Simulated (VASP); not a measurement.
# Al₂Au: density of states

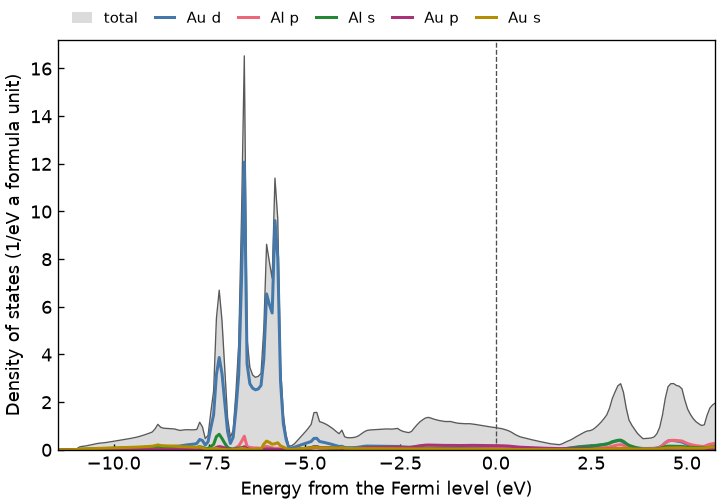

Al₂Au, cubic, space group Fm3̄m (No. 225), a = 5.993 Å. Calculated in VASP with the r²SCAN+rVV10 functional (8 × 8 × 8 k-points). The cell was relaxed with r²SCAN+rVV10. Zero is the Fermi level.

At the Fermi level there are 0.93 states per eV and formula unit. From about −11.0 eV up to zero the filled states follow one another without a break and hold 17 electrons a formula unit; taken together they are mainly Au d (about 50 %). The curves by orbital and the shares of the total count only what lies inside spheres round the atoms; the rest lies between them. The run leaves out spin–orbit coupling, which for Au splits and shifts bands noticeably.

Measured cost: 37 s on 2 MPI ranks of Intel Xeon 6975P-C (Granite Rapids), shared host (VASP, SCF and DOS, r2SCAN+rVV10, Al2Au, 3 atoms, k-mesh 8×8×8, cutoff 400 eV).
